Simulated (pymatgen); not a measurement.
# X-ray powder lines of SrMoO₃

SrMoO₃ is cubic, space group Pm3̄m (No. 221). What is shown is a simulation from the crystal structure: X-rays of 0.4959 Å, from 2° to 40°, kinematic theory, B factors of 0.5 to 0.7 Å². Lines under 0.5 % of the strongest are left out. Each line is drawn as a peak 0.15° wide.

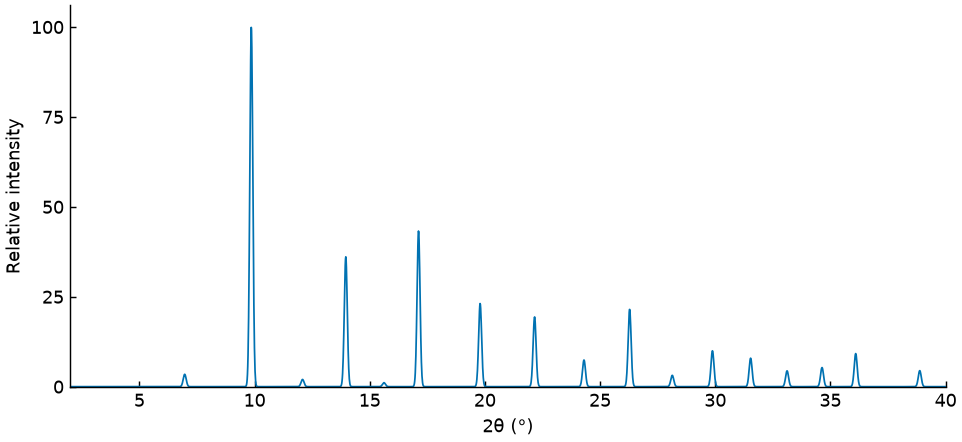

## Questions

1. What d belongs to the highest line, at 2θ = 9.86°?
2. Where would the line at 17.12° stand with Cu Kα radiation (1.54184 Å)?
3. The line at 17.12° is (211). How long is the edge of the cubic cell?

## Answers

1. d = λ / (2 sin θ) = 0.4959 / (2 × sin 4.930°) = 2.885 Å; the planes are (110).
2. The spacing stays at 1.666 Å, so sin θ = 1.54184 / (2 × 1.666) = 0.4627 and 2θ = 55.1°.
3. a = d√6 = 1.666 × 2.449 = 4.08 Å.

Run time: 2.2 s on 1 thread of Arm Neoverse N1, shared host (pymatgen, X-ray powder pattern, SrMoO3).
